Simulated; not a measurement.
Single-point calculation, with input and output: Li3Au (part 1 of 2)

The run: single-point calculation of Li3Au (4 atoms in the cell). Method and program: DFT, PBE, plane waves, PAW, spin-orbit coupling, Ueff = 2 eV on Au d.

The structure derives from an entry of the Crystallography Open Database. Figures and captions count atoms from 1; the log counts them from 0 in places.

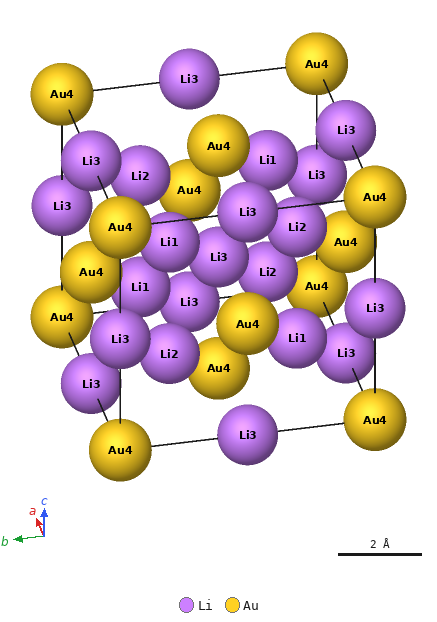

*The structure (spheres-only view of the cell 4 times as large as that of the calculation, set on its symmetry axes, seen at an oblique angle; atoms are numbered from 1 in the order of the input).*

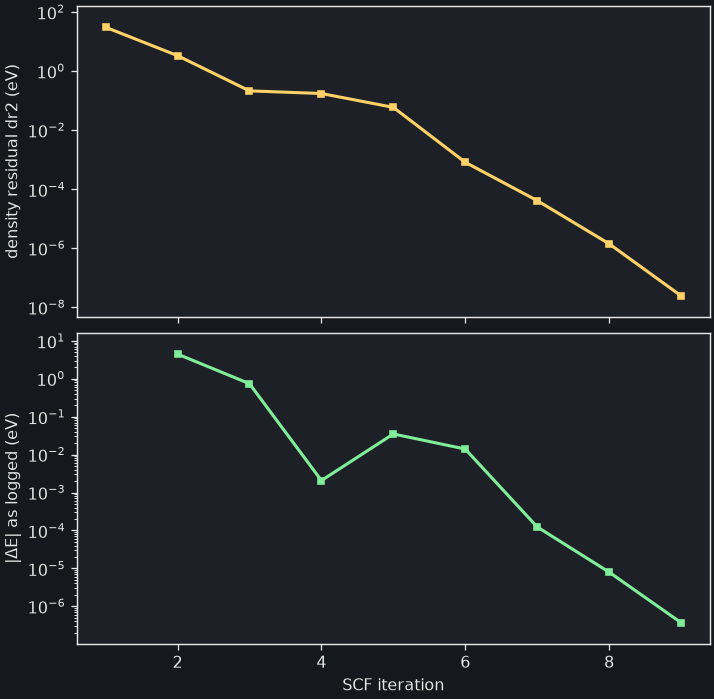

*Convergence of the self-consistent field: density residual dr2 and size of the energy change against the SCF iteration.*

The residual falls at every step.

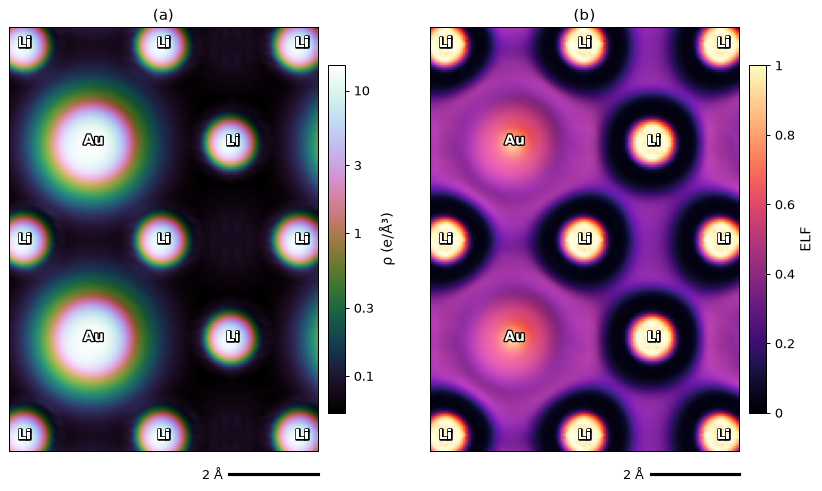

*(a) valence charge density (pseudo); (b) electron localisation function on the (101) plane of the conventional cell.*

Atoms in the plane: Li and Au. Li–Li (2.73 Å): the density is about 0.06 e/Å³ at the midpoint; the ELF is about 0.25 at the midpoint; no shared electron pair. Away from the nuclei the density in this plane falls to 0.06 e/Å³ at its lowest. The strong features right at Li and Au lie inside the PAW spheres (semicore, d or f shells) and say nothing about bonding. In a PAW calculation such maps are meaningful between the atoms, not at the nuclei.

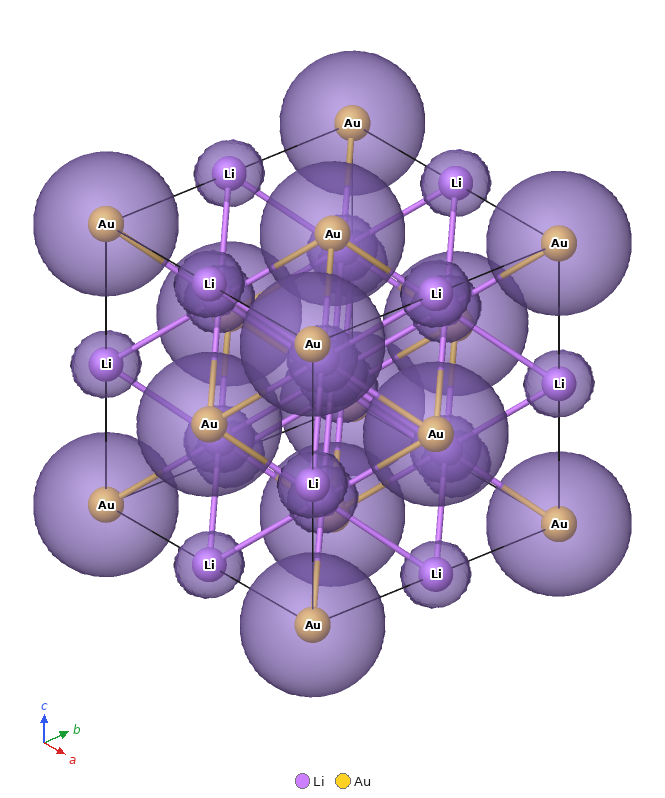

*Isosurface of the valence pseudo-density at 0.2 e/Å³ (purple), seen at an oblique angle. Sticks mark near contacts. The outline is the cell set on symmetry axes.*

At this value the density breaks into separate islands; it holds about 85 % of the electrons treated as valence (semicore included). It is pinched off along the Li–Li (2.73 Å) and Li–Au (2.73 Å) contacts. On the grid the lowest density along these lines, outside the cores, is 0.06 e/Å³ (Li–Li, 2.73 Å) and 0.11 e/Å³ (Li–Au, 2.73 Å).

The input and output of the run follow.

The input
```yaml
crystal:
  lattice:
    - [0.0, 3.1509999345, 3.1509999345]
    - [3.1509999345, 0.0, 3.1509999345]
    - [3.1509999345, 3.1509999345, 0.0]
  atoms:
    - { symbol: Li, position: [0.25, 0.25, 0.25] }
    - { symbol: Li, position: [0.75, 0.75, 0.75] }
    - { symbol: Li, position: [0.5, 0.5, 0.5] }
    - { symbol: Au, position: [0.0, 0.0, 0.0] }
basis:
  ecutwfc: 420
  ecutrho_ratio: 4
kpoints:
  mp_grid: { grid: [8, 8, 8] }
hamiltonian:
  xc: pbe
  hubbard: { sites: [{ species: Au, l: d, u_eff: 2.0 }], double_counting: amf }
scf:
  occupations: { method: gaussian, width: 0.05 }
output:
  forces: true
  stress: true
  write_density: true
  write_potential: true
  elf: true
  volumetric_format: npy
magnetization:
  noncollinear: true
  spin_orbit: true
```

Command:
```bash
dft run input.yaml --threads 8 --pin off --max-ram 15360MiB --backend cpu --events-out ev --progress --plain --runs-dir out
```

What the program printed
```
Li: projections on atomic orbitals take those of the free atom 1s2 2s1, of charge +0.00 (hamiltonian.pseudopotentials.projection_atoms); the dataset's partial waves leave at most 7.1e-14 of an orbital's norm unspanned inside its sphere
Au: projections on atomic orbitals take those of the free atom [Kr 4d10 4f14] 5s2 5p6 5d10 6s1, of charge +0.00 (hamiltonian.pseudopotentials.projection_atoms); the dataset's partial waves leave at most 4.6e-6 of an orbital's norm unspanned inside its sphere
Engine: dft, x86_64-unknown-linux-gnu
Pseudopotentials: kind: paw_fr
Pseudopotential: Li, paw_fr, valence charge 3, recommended cutoff 420 eV (normal), Li.paw#standard-fr
Pseudopotential: Au, paw_fr, valence charge 19, recommended cutoff 420 eV (normal), Au.paw#standard-fr
Functional definition: PBE
  parameter kappa = 0.804
  parameter beta = 0.06672455060314922
  exchange = pbe_x(kappa = kappa, mu = beta*pi^2/3)
  correlation = pbe_c(beta = beta)
non-collinear run that drives no moment, with spin-orbit: no starting moment large enough to seed its density (crystal.atoms[].spin), no starting occupations that ask for one, no magnetisation constraint and no magnetic field, so the semilocal B_xc is pinned to zero
Crystal: 4 atoms, lattice volume = 62.571 Å³
Basis set: ecut = 420 eV, 1243 PW (Γ), exchange–correlation on 60×60×60 points (8 copies of the dense FFT grid, shifted against one another)
Bands: 36, of which v1, the nominal top of the filled ones, is band 28 counted from 1 (27 counted from 0)
Symmetry: 48 space group operations + 48 with time reversal
Magnetic group: BNS 225.117 (UNI 1619), of the structure as read, at distance tolerance 4.0e-5 Å
k-points: 29 of 512
Projection manifold: j_resolved (fully-relativistic pseudo-atomic orbitals)
Non-local potential: Li, projectors of the file, l = 0: 3, l = 1: 4, l = 2: 2
Non-local potential: Au, projectors of the file, l = 0: 3, l = 1: 4, l = 2: 4, l = 3: 2
PAW form: soft (Blöchl's): semilocal exchange-correlation on the pseudo side does not see the compensation charge
PAW one-centre angular grid: Li, 110 points (default); XC on 64 Gauss nodes
PAW one-centre angular grid: Au, 590 points (default); XC on 64 Gauss nodes
Initial density: superposition of atomic densities (chi_scale 0.1, normalization cell, long waves kept (reshape's long-wave potential 0.00 eV rms))
Initial wavefunctions: pseudopotential atomic-orbital guess
Functional: x = pbe(κ = 0.804, μ = 0.2195149727645171), c = pbe(β = 0.06672455060314922)
SCF iter   1: F=—  HF=-13807.762207 eV  |F-HF|=—  |Δ(HF+E_count)|=         —  Δρ=1.63e-1  dr2=3.09e1  dr2_m=0.00e0 (ungated)  ethr=3.10e-3  |M|=0.00e0 ∫|m|=0.00e0 μB  |m|>n=0.0e0 m-floor=0.0e0 τ_xc=0.0e0  β_m=0.30  ⟨swp⟩=9.9  Hψ=5678  notcnv=0
preconditioner: auto → Kerker (q_TF=auto, 2.386 Å⁻¹)  [metal: Δε(μ)=0.027 eV  Ē_g=5.472 eV  σ=0.050 eV  W_gap=0.28  n_scr=14 (ndim 8)  ℏωp=17.6 eV  f_vac=0.000  D(μ)=3.21/eV (n_scr^D=26)]
spin=Noncollinear: Kerker preconditioning applied to the charge; magnetization (m_x, m_y, m_z) channels mix plain (no charge-response kernel on spin).
SCF iter   2: F=—  HF=-13803.297680 eV  |F-HF|=—  |Δ(HF+E_count)|=    4.46e0  Δρ=5.38e-2  dr2=3.37e0  dr2_m=0.00e0 (ungated)  ethr=3.10e-3  |M|=0.00e0 ∫|m|=0.00e0 μB  |m|>n=0.0e0 m-floor=0.0e0 τ_xc=0.0e0  β_m=0.36  ⟨swp⟩=3.0  Hψ=2304  notcnv=0  defer=92
preconditioner: auto → none  [insulator: Δε(μ)=0.093 eV  Ē_g=6.420 eV  σ=0.050 eV  W_gap=0.58  n_scr=14 (ndim 8)  ℏωp=17.6 eV  f_vac=0.000  D(μ)=1.99/eV (n_scr^D=14)  ε∞_Penn≈8.5]
SCF iter   3: F=—  HF=-13802.558050 eV  |F-HF|=—  |Δ(HF+E_count)|=   7.40e-1  Δρ=1.91e-2  dr2=2.16e-1  dr2_m=0.00e0 (ungated)  ethr=3.10e-3  |M|=0.00e0 ∫|m|=0.00e0 μB  |m|>n=0.0e0 m-floor=0.0e0 τ_xc=0.0e0  β_m=0.68  ⟨swp⟩=2.2  Hψ=1812  notcnv=0  defer=94
SCF iter   4: F=—  HF=-13802.560125 eV  |F-HF|=—  |Δ(HF+E_count)|=   2.07e-3  Δρ=1.14e-2  dr2=1.76e-1  dr2_m=0.00e0 (ungated)  ethr=7.72e-4  |M|=0.00e0 ∫|m|=0.00e0 μB  |m|>n=0.0e0 m-floor=0.0e0 τ_xc=0.0e0  β_m=0.59  ⟨swp⟩=3.1  Hψ=2324  notcnv=0  defer=96
SCF iter   5: F=—  HF=-13802.525093 eV  |F-HF|=—  |Δ(HF+E_count)|=   3.50e-2  Δρ=6.67e-3  dr2=5.97e-2  dr2_m=0.00e0 (ungated)  ethr=6.27e-4  |M|=0.00e0 ∫|m|=0.00e0 μB  |m|>n=0.0e0 m-floor=0.0e0 τ_xc=0.0e0  β_m=0.80  ⟨swp⟩=1.4  Hψ=1034  notcnv=0  defer=96
SCF iter   6: F=—  HF=-13802.511121 eV  |F-HF|=—  |Δ(HF+E_count)|=   1.40e-2  Δρ=7.40e-4  dr2=8.23e-4  dr2_m=0.00e0 (ungated)  ethr=2.13e-4  |M|=0.00e0 ∫|m|=0.00e0 μB  |m|>n=0.0e0 m-floor=0.0e0 τ_xc=0.0e0  β_m=0.90  ⟨swp⟩=2.0  Hψ=1579  notcnv=0  defer=98
SCF iter   7: F=—  HF=-13802.510997 eV  |F-HF|=—  |Δ(HF+E_count)|=   1.24e-4  Δρ=1.99e-4  dr2=4.15e-5  dr2_m=0.00e0 (ungated)  ethr=2.94e-6  |M|=0.00e0 ∫|m|=0.00e0 μB  |m|>n=0.0e0 m-floor=0.0e0 τ_xc=0.0e0  β_m=0.95  ⟨swp⟩=2.0  Hψ=1468  notcnv=0  defer=98
SCF iter   8: F=—  HF=-13802.510989 eV  |F-HF|=—  |Δ(HF+E_count)|=   7.98e-6  Δρ=3.36e-5  dr2=1.43e-6  dr2_m=0.00e0 (ungated)  ethr=1.48e-7  |M|=0.00e0 ∫|m|=0.00e0 μB  |m|>n=0.0e0 m-floor=0.0e0 τ_xc=0.0e0  β_m=0.97  ⟨swp⟩=2.0  Hψ=1274  notcnv=0  defer=98
SCF iter   9: F=-13802.510989 eV  HF=-13802.510989 eV  |F-HF|=2.16e-8  |Δ(HF+E_count)|=   3.72e-7  Δρ=4.42e-6  dr2=2.47e-8  dr2_m=0.00e0 (ungated)  ethr=3.57e-10  |M|=0.00e0 ∫|m|=0.00e0 μB  |m|>n=0.0e0 m-floor=0.0e0 τ_xc=0.0e0  ⟨swp⟩=12.3  Hψ=7523  notcnv=0
SCF 1 converged in 9 iterations: F = -13802.510989 eV  dr2 = 2.47e-8
  greatest PAW one-centre occupation: 1.000 electrons in one spin orbital (limit 2), on the Au atom at site 3 (counted from 0), in its partial waves of l = 0
SCF converged after 9 iterations
Magnetization: |M| = 0.0000 μB,  M = (+0.0000, +0.0000, +0.0000) μB
Absolute magnetization: 0.0000 μB (∫|m|)
  site 0: m = (+0.0000, +0.0000, +0.0000) μB, |m| = 0.0000 μB  (R = 1.13 Å)
  site 1: m = (+0.0000, +0.0000, +0.0000) μB, |m| = 0.0000 μB  (R = 1.13 Å)
  site 2: m = (+0.0000, +0.0000, +0.0000) μB, |m| = 0.0000 μB  (R = 1.13 Å)
  site 3: m = (+0.0000, +0.0000, +0.0000) μB, |m| = 0.0000 μB  (R = 1.13 Å)
Free energy (F): -13802.510989 eV
Harris-Foulkes:  -13802.510989 eV  (|F-HF|=2.16e-8)
Internal energy: -13802.507094 eV  (E = F + TS)
E sigma→0 (E₀):  -13802.509042 eV
Entropy (-TS):   -0.003894 eV (-0.974 meV/atom)
Fermi energy:    6.974677 eV
```

The run behind this (4 atoms in its input) took 2.8 s of wall time on 8 threads of Intel Xeon Platinum 8488C (Sapphire Rapids), with a peak memory of 0.8 GiB. The host was shared with other jobs. The program was a development build.
